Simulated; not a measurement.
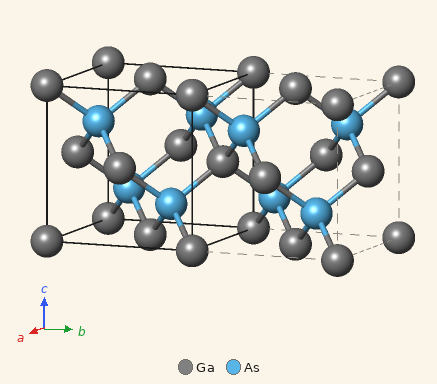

The image is a ball-and-stick drawing of a crystal, viewed slightly off an axis. A block of 1×2×1 cells is shown, with one conventional unit cell in solid outline. Cell: a = 5.169 Å, b = 5.169 Å, c = 5.169 Å, α = 90.00°, β = 90.00°, γ = 90.00°.

Formula: GaAs. The atoms follow space group F-43m (No. 216); the Bravais lattice is face-centred cubic. This arrangement goes by the name zinc blende (sphalerite type). With Z = 4, the cell contains 4 Ga, 4 As. Around each Ga lie four As in a tetrahedral arrangement at about 2.2 Å. Each As atom has four Ga in a tetrahedral arrangement at about 2.2 Å around it. The bonds build a three-dimensional framework.

Origin of the cell: a structure as deposited in the Crystallography Open Database. It was relaxed with the program, DFT PBE, scalar-relativistic, plane waves, PAW under a constraint or pressure on the cell, so some stress remains.

At this level of theory the cell isn't at rest (compressed, at 40 GPa), so its distances can differ from those at equilibrium, the more so the softer the solid.

The PBE cell relaxation behind this (2 atoms in its input) took 52 s of wall time on one thread of Arm Neoverse V1, with a peak memory of 0.38 GiB. Launch command: `dft run input.yaml --threads 1 --pin off --max-ram 3072MiB --backend cpu --events-out ev --progress --plain --runs-dir out`. The host was shared, and the program was a development build.
